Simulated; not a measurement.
# O_i in B₂O₃ by PBEsol and r²SCAN

An O interstitial, placed in a void with 4 neighbours (O_i) in B₂O₃ (Cmc2₁), in a supercell of 80 atoms, run with PBEsol and with r²SCAN, both on PBEsol geometries, the first with 2 × 2 × 2 k-points, the second with the zone centre alone. Chemical potentials are those of the pure elements in each functional. For O this is the O-rich limit, where the defect costs the least; other conditions shift all charge states alike. Each panel has its own valence edge at zero. The table lists the levels that lie inside the gap in both.

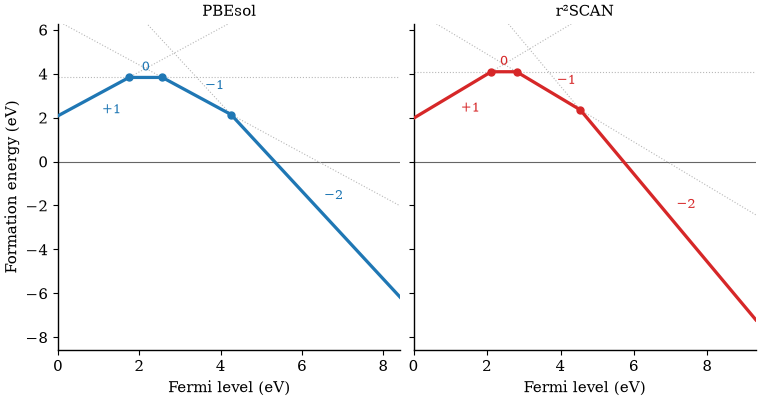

| level above the valence edge (eV) | PBEsol | r²SCAN |
| --- | --- | --- |
| ε(+1/0) | 1.74 | 2.11 |
| ε(0/−1) | 2.56 | 2.80 |
| ε(−1/−2) | 4.25 | 4.54 |
| gap | 8.41 | 9.32 |

The gap opens from 8.41 eV in PBEsol to 9.32 eV in r²SCAN. Through the gap the lowest state goes +1 → 0 → −1 → −2 in both. Of the levels inside both gaps, counted from each one's valence edge, ε(+1/0) moves the most, up by 0.37 eV. Under these conditions the neutral defect costs 3.83 eV in PBEsol and 4.09 eV in r²SCAN. The k-points differ too, so differences of a tenth of an eV needn't come from the functional. Charge states from +1 to −2 were run. Only this site was run; in some charge states another one may be lower. Where a line runs below zero the crystal would take up the defect until the Fermi level has moved. Dotted lines continue the other charge states.

Values given without a source come from calculations.

Wall times in the study that this comes from, which may hold more runs than are used here, all on 4 threads of Arm Neoverse V2, shared host:

| run | level | formula | atoms | charge | k-mesh | cutoff | runs | wall time |
| --- | --- | --- | --- | --- | --- | --- | --- | --- |
| cell relaxation | PBEsol | B2O3 | 10 | 0 | 7×7×7 | 420 eV | 1 | 18 s |
| DFPT phonons | PBEsol | B2O3 | 10 | 0 | 6×6×6 | 420 eV | 1 | 1.7 min |
| relaxation of atoms | PBEsol | B32O49 | 81 | -2 to 0 | 1×1×1 | 420 eV | 2 | 43 to 63 s each |
| relaxation of atoms | PBEsol, spin-polarised | B32O49 | 81 | -2 to +1 | 1×1×1 | 420 eV | 4 | 68 s to 1.9 min each |
| relaxation of atoms and bands | PBEsol | B2O3 | 10 | 0 | 2×2×2 | 420 eV | 1 | 9.9 s |
| SCF, from a saved state | PBEsol | B32O49 | 81 | -2 to 0 | 2×2×2 | 420 eV | 2 | 46 to 47 s each |
| SCF and fields at the nuclei, from a saved state | PBEsol, spin-polarised | B32O49 | 81 | -2 to +1 | 2×2×2 | 420 eV | 4 | 96 s to 1.7 min each |
| SCF and bands | PBEsol | B2O3 | 10 | 0 | 4×4×4 | 420 eV | 1 | 10 s |
| place-levels (post-processing) | PBEsol | B32O49 | 81 | 0 | – | – | 1 | 0.35 s |
| SCF | r2SCAN | B32O49 | 81 | -2 to 0 | 1×1×1 | 500 eV | 2 | 11 to 12 s each |
| SCF and fields at the nuclei | r2SCAN, spin-polarised | B32O49 | 81 | -2 to +1 | 1×1×1 | 500 eV | 4 | 38 to 39 s each |
| SCF and bands | r2SCAN | B2O3 | 10 | 0 | 2×2×2 | 500 eV | 1 | 16 s |
| place-levels (post-processing) | r2SCAN | B32O49 | 81 | 0 | – | – | 1 | 0.33 s |

Each time is that of one step. Some steps read the files of earlier runs, which need not all be listed here.
